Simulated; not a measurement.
C$_{3}$H$_{12}$InN: molecular dynamics (part 1 of 4)

- system: C$_{3}$H$_{12}$InN, SMILES C[N+](C)(C)[InH3-]
- method: RKS BLYP-d3bjatm/def2-SVP

The geometry comes from this level: PBE0-D4/def2-TZVP. Figures and captions count atoms from 1; the log counts them from 0 in places.

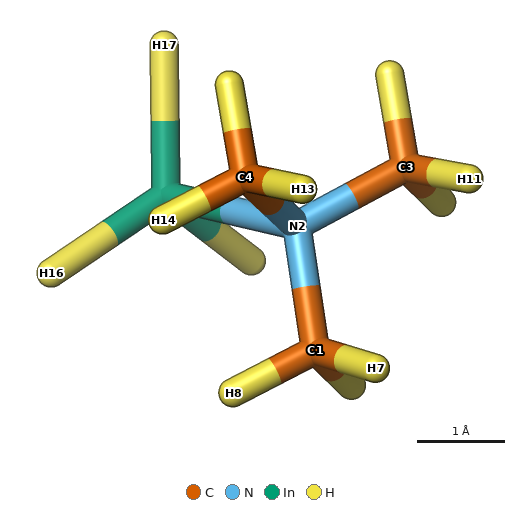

**Figure 1.** The structure as given in the input (stick view, seen at a tilt; atoms are numbered from 1 in the order of the input). Sticks mark near contacts. Bond lengths as drawn: C–H 1.09 to 1.10 Å, C–N 1.46 Å, H–In 1.74 Å and In–N 2.39 Å.

**The input**
```yaml
crystal:
  periodic: [false, false, false]
  atoms:
    - {symbol: C, position_ang: [-0.217032, 0.246054, -1.501506]}
    - {symbol: N, position_ang: [0.147605, -0.074291, -0.124631]}
    - {symbol: C, position_ang: [1.414491, 0.559344, 0.228766]}
    - {symbol: C, position_ang: [0.231455, -1.520291, 0.058212]}
    - {symbol: In, position_ang: [-1.549261, 0.772592, 1.322632]}
    - {symbol: H, position_ang: [-0.306202, 1.327254, -1.613249]}
    - {symbol: H, position_ang: [0.538534, -0.125747, -2.207140]}
    - {symbol: H, position_ang: [-1.179512, -0.208413, -1.739271]}
    - {symbol: H, position_ang: [1.656500, 0.336257, 1.268521]}
    - {symbol: H, position_ang: [1.325456, 1.640558, 0.116992]}
    - {symbol: H, position_ang: [2.229474, 0.198891, -0.413819]}
    - {symbol: H, position_ang: [0.473688, -1.743165, 1.097965]}
    - {symbol: H, position_ang: [1.003244, -1.956619, -0.590638]}
    - {symbol: H, position_ang: [-0.731128, -1.974613, -0.179403]}
    - {symbol: H, position_ang: [-1.382127, 2.439817, 0.858733]}
    - {symbol: H, position_ang: [-2.855853, -0.156966, 0.650708]}
    - {symbol: H, position_ang: [-0.818531, 0.238937, 2.807231]}
basis:
  gaussian: {orbitals: def2-SVP}
hamiltonian: {xc: {name: BLYP}, dispersion: d3bjatm}
md: {timestep: 2 fs, n_steps: 50, ensemble: nve, temperature: 1000, initial_velocities: maxwell_boltzmann, seed: 26}
```

Hardware: 4 threads of Arm Neoverse V2, 23 GiB of memory available, shared host.

Command:
```bash
dft run in.yaml --threads 4 --pin off --events-out ev --progress --plain --max-ram 11315MiB
```

**Log**
```
Functional definition: BLYP
  name "BLYP"
  cite "Becke, Phys. Rev. A 38, 3098 (1988) doi:10.1103/PhysRevA.38.3098"
  cite "Lee, Yang & Parr, Phys. Rev. B 37, 785 (1988) doi:10.1103/PhysRevB.37.785"
  parameter beta = 0.0042
  parameter a = 0.04918
  parameter b = 0.132
  parameter c = 0.2533
  parameter d = 0.349
  exchange = b88_x(beta = beta)
  correlation = lyp_c(a = a, b = b, c = c, d = d)
1658 factors; their error is unknown
mean field evaluation 1: about -9949.6310 eV, gradient 6.7e1 eV
mean field evaluation 2: about -9928.5352 eV, gradient 1.1e2 eV
mean field evaluation 4: about -9961.5259 eV, gradient 7.6e0 eV
mean field evaluation 8: about -9961.6325 eV, gradient 2.3e-1 eV
mean field evaluation 16: about -9961.5629 eV, gradient 4.1e-4 eV
mean field -9961.56290818 eV, -366.0806846857 hartree, gradient 1.9e-5 eV, S^2 0.000000; 0 other end points of the search recorded, 0 dependent functions left out
the calculation of the forces begins
reference -9961.56331056 eV, -366.0806994731 hartree; 29, 29 occupied and 113, 113 virtual orbitals, 1658 factors
md step     0: t =     0.00 fs  T =  1000.0 K  F+E_penalty+E_count = -9962.43049601 eV  E_kin = 1.938900 eV  conserved = -9960.49159603 eV  (28 SCF iters)
these checks for a lower state are left out or cut short: starts, cluster_reference, orbital_swaps, neighbouring_geometries, increment
1658 factors; their error is unknown
mean field -9960.96448431 eV, -366.0586930142 hartree, gradient 9.4e-6 eV, S^2 0.000000; 0 other end points of the search recorded, 0 dependent functions left out
the calculation of the forces begins
reference -9960.96488652 eV, -366.0587077952 hartree; 29, 29 occupied and 113, 113 virtual orbitals, 1658 factors
md step     1: t =     2.00 fs  T =   758.0 K  F+E_penalty+E_count = -9961.83015313 eV  E_kin = 1.469593 eV  conserved = -9960.36055988 eV  (29 SCF iters, 5 dispersion substeps)
[... from here on the SCF iterations and repeated set-up lines of each step are left out, up to the last step ...]
md step     2: t =     4.00 fs  T =   479.5 K  F+E_penalty+E_count = -9961.31361054 eV  E_kin = 0.929696 eV  conserved = -9960.38391462 eV  (29 SCF iters, 5 dispersion substeps)
md step     3: t =     6.00 fs  T =   314.9 K  F+E_penalty+E_count = -9960.97196131 eV  E_kin = 0.610470 eV  conserved = -9960.36149134 eV  (30 SCF iters, 5 dispersion substeps)
md step     4: t =     8.00 fs  T =   333.0 K  F+E_penalty+E_count = -9960.98877641 eV  E_kin = 0.645636 eV  conserved = -9960.34314047 eV  (30 SCF iters, 5 dispersion substeps)
md step     5: t =    10.00 fs  T =   636.5 K  F+E_penalty+E_count = -9961.68064266 eV  E_kin = 1.234030 eV  conserved = -9960.44661231 eV  (30 SCF iters, 5 dispersion substeps)
md step     6: t =    12.00 fs  T =   739.0 K  F+E_penalty+E_count = -9961.84141016 eV  E_kin = 1.432930 eV  conserved = -9960.40848032 eV  (30 SCF iters, 5 dispersion substeps)
md step     7: t =    14.00 fs  T =   627.2 K  F+E_penalty+E_count = -9961.62377927 eV  E_kin = 1.216061 eV  conserved = -9960.40771790 eV  (30 SCF iters, 5 dispersion substeps)
md step     8: t =    16.00 fs  T =   495.2 K  F+E_penalty+E_count = -9961.34698972 eV  E_kin = 0.960091 eV  conserved = -9960.38689862 eV  (30 SCF iters, 5 dispersion substeps)
md step     9: t =    18.00 fs  T =   394.8 K  F+E_penalty+E_count = -9961.13587377 eV  E_kin = 0.765394 eV  conserved = -9960.37047951 eV  (30 SCF iters, 5 dispersion substeps)
md step    10: t =    20.00 fs  T =   531.4 K  F+E_penalty+E_count = -9961.43092751 eV  E_kin = 1.030313 eV  conserved = -9960.40061486 eV  (30 SCF iters, 5 dispersion substeps)
md step    11: t =    22.00 fs  T =   605.3 K  F+E_penalty+E_count = -9961.60120719 eV  E_kin = 1.173703 eV  conserved = -9960.42750410 eV  (30 SCF iters, 5 dispersion substeps)
md step    12: t =    24.00 fs  T =   464.1 K  F+E_penalty+E_count = -9961.25249208 eV  E_kin = 0.899797 eV  conserved = -9960.35269495 eV  (30 SCF iters, 5 dispersion substeps)
md step    13: t =    26.00 fs  T =   443.9 K  F+E_penalty+E_count = -9961.25563649 eV  E_kin = 0.860638 eV  conserved = -9960.39499809 eV  (30 SCF iters, 5 dispersion substeps)
md step    14: t =    28.00 fs  T =   395.6 K  F+E_penalty+E_count = -9961.13721162 eV  E_kin = 0.766950 eV  conserved = -9960.37026206 eV  (30 SCF iters, 5 dispersion substeps)
md step    15: t =    30.00 fs  T =   513.0 K  F+E_penalty+E_count = -9961.33527945 eV  E_kin = 0.994580 eV  conserved = -9960.34069929 eV  (30 SCF iters, 5 dispersion substeps)
md step    16: t =    32.00 fs  T =   756.7 K  F+E_penalty+E_count = -9961.90705736 eV  E_kin = 1.467182 eV  conserved = -9960.43987518 eV  (30 SCF iters, 5 dispersion substeps)
md step    17: t =    34.00 fs  T =   682.5 K  F+E_penalty+E_count = -9961.69558565 eV  E_kin = 1.323314 eV  conserved = -9960.37227169 eV  (30 SCF iters, 5 dispersion substeps)
md step    18: t =    36.00 fs  T =   574.1 K  F+E_penalty+E_count = -9961.51027146 eV  E_kin = 1.113131 eV  conserved = -9960.39714013 eV  (32 SCF iters, 5 dispersion substeps)
md step    19: t =    38.00 fs  T =   454.7 K  F+E_penalty+E_count = -9961.26254505 eV  E_kin = 0.881532 eV  conserved = -9960.38101325 eV  (30 SCF iters, 5 dispersion substeps)
md step    20: t =    40.00 fs  T =   408.1 K  F+E_penalty+E_count = -9961.11809636 eV  E_kin = 0.791262 eV  conserved = -9960.32683390 eV  (30 SCF iters, 5 dispersion substeps)
md step    21: t =    42.00 fs  T =   578.4 K  F+E_penalty+E_count = -9961.54959332 eV  E_kin = 1.121383 eV  conserved = -9960.42821049 eV  (30 SCF iters, 5 dispersion substeps)
md step    22: t =    44.00 fs  T =   581.8 K  F+E_penalty+E_count = -9961.51220831 eV  E_kin = 1.128097 eV  conserved = -9960.38411104 eV  (30 SCF iters, 5 dispersion substeps)
md step    23: t =    46.00 fs  T =   560.7 K  F+E_penalty+E_count = -9961.46524050 eV  E_kin = 1.087053 eV  conserved = -9960.37818753 eV  (30 SCF iters, 5 dispersion substeps)
md step    24: t =    48.00 fs  T =   522.3 K  F+E_penalty+E_count = -9961.41922706 eV  E_kin = 1.012667 eV  conserved = -9960.40655968 eV  (30 SCF iters, 5 dispersion substeps)
md step    25: t =    50.00 fs  T =   388.0 K  F+E_penalty+E_count = -9961.08243604 eV  E_kin = 0.752219 eV  conserved = -9960.33021690 eV  (30 SCF iters, 5 dispersion substeps)
md step    26: t =    52.00 fs  T =   463.3 K  F+E_penalty+E_count = -9961.30458286 eV  E_kin = 0.898379 eV  conserved = -9960.40620365 eV  (30 SCF iters, 5 dispersion substeps)
md step    27: t =    54.00 fs  T =   539.0 K  F+E_penalty+E_count = -9961.43696115 eV  E_kin = 1.045036 eV  conserved = -9960.39192475 eV  (30 SCF iters, 5 dispersion substeps)
md step    28: t =    56.00 fs  T =   538.5 K  F+E_penalty+E_count = -9961.42743818 eV  E_kin = 1.044112 eV  conserved = -9960.38332657 eV  (30 SCF iters, 5 dispersion substeps)
md step    29: t =    58.00 fs  T =   601.0 K  F+E_penalty+E_count = -9961.57443853 eV  E_kin = 1.165193 eV  conserved = -9960.40924527 eV  (30 SCF iters, 5 dispersion substeps)
md step    30: t =    60.00 fs  T =   611.5 K  F+E_penalty+E_count = -9961.58344542 eV  E_kin = 1.185554 eV  conserved = -9960.39789121 eV  (30 SCF iters, 5 dispersion substeps)
md step    31: t =    62.00 fs  T =   577.8 K  F+E_penalty+E_count = -9961.52094252 eV  E_kin = 1.120360 eV  conserved = -9960.40058295 eV  (30 SCF iters, 5 dispersion substeps)
md step    32: t =    64.00 fs  T =   540.8 K  F+E_penalty+E_count = -9961.43105132 eV  E_kin = 1.048530 eV  conserved = -9960.38252082 eV  (29 SCF iters, 5 dispersion substeps)
md step    33: t =    66.00 fs  T =   486.3 K  F+E_penalty+E_count = -9961.33389861 eV  E_kin = 0.942910 eV  conserved = -9960.39098869 eV  (30 SCF iters, 5 dispersion substeps)
md step    34: t =    68.00 fs  T =   476.0 K  F+E_penalty+E_count = -9961.28583170 eV  E_kin = 0.922913 eV  conserved = -9960.36291872 eV  (30 SCF iters, 5 dispersion substeps)
md step    35: t =    70.00 fs  T =   521.3 K  F+E_penalty+E_count = -9961.42377775 eV  E_kin = 1.010683 eV  conserved = -9960.41309510 eV  (30 SCF iters, 5 dispersion substeps)
md step    36: t =    72.00 fs  T =   498.4 K  F+E_penalty+E_count = -9961.33323522 eV  E_kin = 0.966308 eV  conserved = -9960.36692757 eV  (30 SCF iters, 5 dispersion substeps)
md step    37: t =    74.00 fs  T =   503.6 K  F+E_penalty+E_count = -9961.36542360 eV  E_kin = 0.976497 eV  conserved = -9960.38892686 eV  (30 SCF iters, 5 dispersion substeps)
md step    38: t =    76.00 fs  T =   507.3 K  F+E_penalty+E_count = -9961.35351525 eV  E_kin = 0.983593 eV  conserved = -9960.36992191 eV  (30 SCF iters, 5 dispersion substeps)
md step    39: t =    78.00 fs  T =   579.4 K  F+E_penalty+E_count = -9961.50796951 eV  E_kin = 1.123480 eV  conserved = -9960.38448960 eV  (30 SCF iters, 5 dispersion substeps)
md step    40: t =    80.00 fs  T =   660.0 K  F+E_penalty+E_count = -9961.70018019 eV  E_kin = 1.279735 eV  conserved = -9960.42044532 eV  (31 SCF iters, 5 dispersion substeps)
md step    41: t =    82.00 fs  T =   636.5 K  F+E_penalty+E_count = -9961.61976696 eV  E_kin = 1.234104 eV  conserved = -9960.38566342 eV  (30 SCF iters, 5 dispersion substeps)
md step    42: t =    84.00 fs  T =   534.0 K  F+E_penalty+E_count = -9961.43515673 eV  E_kin = 1.035420 eV  conserved = -9960.39973711 eV  (30 SCF iters, 5 dispersion substeps)
md step    43: t =    86.00 fs  T =   386.3 K  F+E_penalty+E_count = -9961.11727769 eV  E_kin = 0.749006 eV  conserved = -9960.36827167 eV  (30 SCF iters, 5 dispersion substeps)
md step    44: t =    88.00 fs  T =   385.6 K  F+E_penalty+E_count = -9961.12432891 eV  E_kin = 0.747612 eV  conserved = -9960.37671680 eV  (30 SCF iters, 5 dispersion substeps)
md step    45: t =    90.00 fs  T =   506.8 K  F+E_penalty+E_count = -9961.37263486 eV  E_kin = 0.982660 eV  conserved = -9960.38997495 eV  (30 SCF iters, 5 dispersion substeps)
md step    46: t =    92.00 fs  T =   585.6 K  F+E_penalty+E_count = -9961.52277493 eV  E_kin = 1.135517 eV  conserved = -9960.38725840 eV  (30 SCF iters, 5 dispersion substeps)
md step    47: t =    94.00 fs  T =   598.0 K  F+E_penalty+E_count = -9961.57150531 eV  E_kin = 1.159485 eV  conserved = -9960.41202073 eV  (30 SCF iters, 5 dispersion substeps)
md step    48: t =    96.00 fs  T =   489.6 K  F+E_penalty+E_count = -9961.33536165 eV  E_kin = 0.949364 eV  conserved = -9960.38599754 eV  (29 SCF iters, 5 dispersion substeps)
md step    49: t =    98.00 fs  T =   420.3 K  F+E_penalty+E_count = -9961.16930579 eV  E_kin = 0.814835 eV  conserved = -9960.35447079 eV  (29 SCF iters, 5 dispersion substeps)
these checks for a lower state are left out or cut short: starts, cluster_reference, orbital_swaps, neighbouring_geometries, increment
1658 factors; their error is unknown
mean field -9960.58683088 eV, -366.0448145067 hartree, gradient 9.8e-6 eV, S^2 0.000000; 0 other end points of the search recorded, 0 dependent functions left out
the calculation of the forces begins
reference -9960.58724445 eV, -366.0448297048 hartree; 29, 29 occupied and 113, 113 virtual orbitals, 1658 factors
1658 factors; their error is unknown
mean field evaluation 416: about -9960.6622 eV, gradient 4.0e-1 eV
mean field -9960.58683088 eV, -366.0448145067 hartree, gradient 3.1e-5 eV, S^2 0.000000; 1 other end points of the search recorded, 0 dependent functions left out
the calculation of the forces begins
reference -9960.58724444 eV, -366.0448297048 hartree; 29, 29 occupied and 113, 113 virtual orbitals, 1658 factors
md step    50: t =   100.00 fs  T =   523.6 K  F+E_penalty+E_count = -9961.40319836 eV  E_kin = 1.015132 eV  conserved = -9960.38806631 eV  (31 SCF iters, 5 dispersion substeps)
```

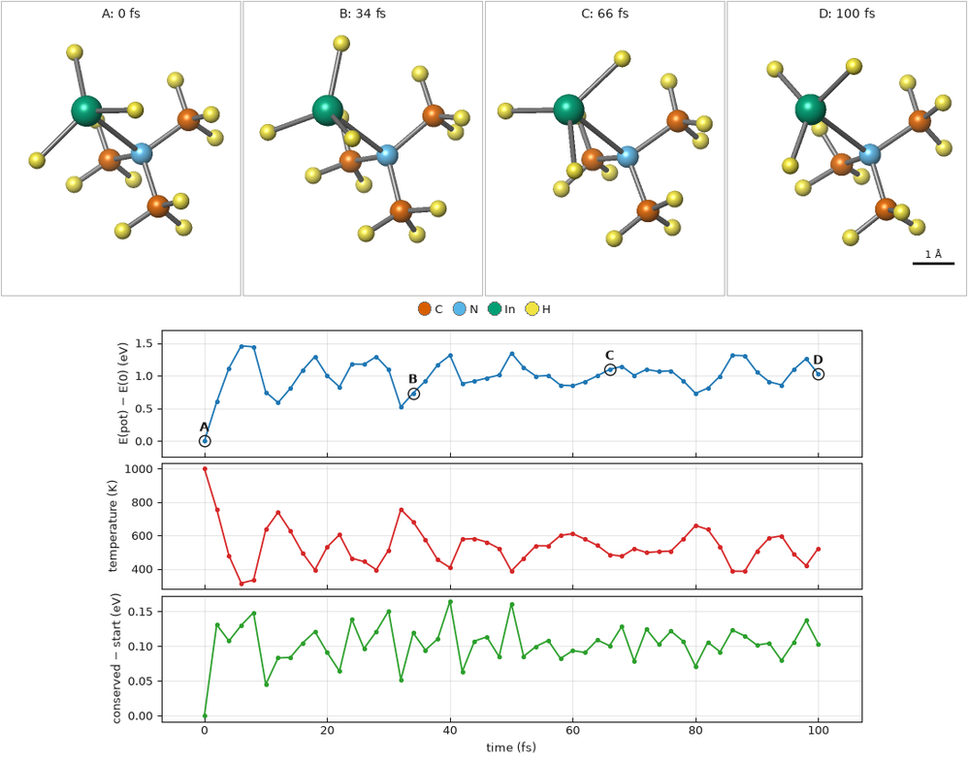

**Figure 2.** Frames of the molecular dynamics (ball-and-stick, seen at a tilt) above the curves, on which the letters mark them. The trajectory kept here has 51 frames over 100 fs. The temperature starts at 1000 K, ranges from 315 to 1000 K and averages 521 K over the second half. The potential energy ends 1.027 eV above its first value. The conserved quantity stays within 0.16 eV. After an unweighted best fit of the last frame on the first, the root-mean-square displacement is 0.96 Å, and H15 has moved furthest (2.22 Å).

```
Total energy: -9961.40361192 eV, -366.0748306563 hartree
Atom 0 at    -0.199602     0.079516    -1.595267 Å, force    -0.475135     0.759251    -0.580819 eV/Å
Atom 1 at     0.237298    -0.120438    -0.175444 Å, force    -1.154869    -1.410620    -0.829458 eV/Å
Atom 2 at     1.490034     0.587830    -0.051444 Å, force    -3.017899     4.091219     2.727897 eV/Å
Atom 3 at     0.510390    -1.592106     0.086686 Å, force    -0.695424     0.138558     1.499529 eV/Å
Atom 4 at    -1.607826     0.802896     1.367949 Å, force     0.645648    -1.132335     0.974417 eV/Å
Atom 5 at    -0.070513     1.171137    -1.867440 Å, force    -0.339738    -0.692233     0.377175 eV/Å
Atom 6 at     0.484564    -0.446749    -2.282400 Å, force     0.191719    -0.349517    -0.197122 eV/Å
Atom 7 at    -1.254358    -0.211246    -1.868513 Å, force     0.551312    -0.037381     0.647108 eV/Å
Atom 8 at     1.677378     0.710664     0.999531 Å, force     0.575104    -0.538813     1.383083 eV/Å
Atom 9 at     1.234162     1.705338    -0.195841 Å, force     0.721496    -1.171922    -0.797843 eV/Å
Atom 10 at     2.351670     0.240323    -0.484995 Å, force     2.451019    -1.212246    -2.081169 eV/Å
Atom 11 at     1.005223    -1.724515     1.100099 Å, force     0.047527     0.427167    -0.867911 eV/Å
Atom 12 at     1.159778    -1.877609    -0.737170 Å, force     0.496569    -0.915178    -0.285646 eV/Å
Atom 13 at    -0.381489    -2.285492     0.224326 Å, force     0.299087     0.964554    -0.774096 eV/Å
Atom 14 at    -0.575736     1.170064     2.692100 Å, force     0.484775     0.299344     0.268477 eV/Å
Atom 15 at    -2.176604     1.849091     0.276060 Å, force    -0.579313     1.212686    -1.280793 eV/Å
Atom 16 at    -2.507474    -0.594693     1.861888 Å, force    -0.201878    -0.432535    -0.182829 eV/Å
Dipole moment:     0.649013    -0.274005    -0.645872 e Å
```

**Trajectory as extended XYZ (Å, eV, eV/Å), 46 of the 51 frames kept, from step=0 to step=50**
```
17
Properties=species:S:1:pos:R:3:forces:R:3 step=0 time_fs=0.0 energy=-9962.43050 temperature=1000.0
C    -0.2170    0.2461   -1.5015   -0.1089   0.0727  -0.1312
N     0.1476   -0.0743   -0.1246   -0.1026   0.0511   0.0888
C     1.4145    0.5593    0.2288    0.1075   0.1141   0.0980
C     0.2315   -1.5203    0.0582   -0.0492  -0.1614   0.0756
In   -1.5493    0.7726    1.3226   -0.2203   0.1099   0.1873
H    -0.3062    1.3273   -1.6132   -0.0497   0.5054  -0.0920
H     0.5385   -0.1257   -2.2071    0.3476  -0.1682  -0.3603
H    -1.1795   -0.2084   -1.7393   -0.4513  -0.2006  -0.1498
H     1.6565    0.3363    1.2685    0.1490  -0.0854   0.4867
H     1.3255    1.6406    0.1170   -0.0032   0.5144  -0.0426
H     2.2295    0.1989   -0.4138    0.4094  -0.1565  -0.2950
H     0.4737   -1.7432    1.0980    0.1154  -0.1444   0.4819
H     1.0032   -1.9566   -0.5906    0.3647  -0.2349  -0.3014
H    -0.7311   -1.9746   -0.1794   -0.4386  -0.2510  -0.1053
H    -1.3821    2.4398    0.8587    0.0241   0.2612  -0.0706
H    -2.8559   -0.1570    0.6507   -0.2060  -0.1441  -0.1033
H    -0.8185    0.2389    2.8072    0.1120  -0.0823   0.2333
17
Properties=species:S:1:pos:R:3:forces:R:3 step=1 time_fs=2.0 energy=-9961.83015 temperature=758.0
C    -0.1987    0.2478   -1.4771   -3.0921   0.0380  -2.1732
N     0.1356   -0.0912   -0.1375   -0.0167   0.9321   1.3251
C     1.4065    0.5493    0.1907   -1.4247   0.0583   4.0618
C     0.2370   -1.4982    0.0736    0.7111  -1.4249  -0.5872
In   -1.5478    0.7731    1.3241   -0.6948   0.0602  -0.0464
H    -0.3263    1.3478   -1.6249    0.1344  -0.3135   0.2289
H     0.5571   -0.1091   -2.1563    0.9619  -0.3203  -0.9079
H    -1.2117   -0.2430   -1.8677    1.6268   0.7469   1.0217
H     1.6518    0.3749    1.2941   -0.1613  -0.3158  -0.9340
H     1.2702    1.5970    0.2117   -0.0966   1.8788  -0.5923
H     2.2220    0.2545   -0.3704    2.1665  -0.9367  -1.9171
H     0.4012   -1.7957    1.1111    0.6878   0.3006   0.4982
H     1.0247   -1.8778   -0.6304   -0.0580  -0.4403   0.4399
H    -0.6838   -2.0083   -0.1336   -1.1432  -0.3574  -0.7094
H    -1.3512    2.4965    0.8215   -0.0217  -0.3635   0.1690
H    -2.9483   -0.1508    0.5514    0.5205   0.3333   0.3227
H    -0.8391    0.1431    2.8386   -0.0998   0.1241  -0.1998
```

The run behind this (17 atoms in its input) needed 86 s on 4 threads of Arm Neoverse V2. The machine was shared, so the time is rough. The program was a development build.
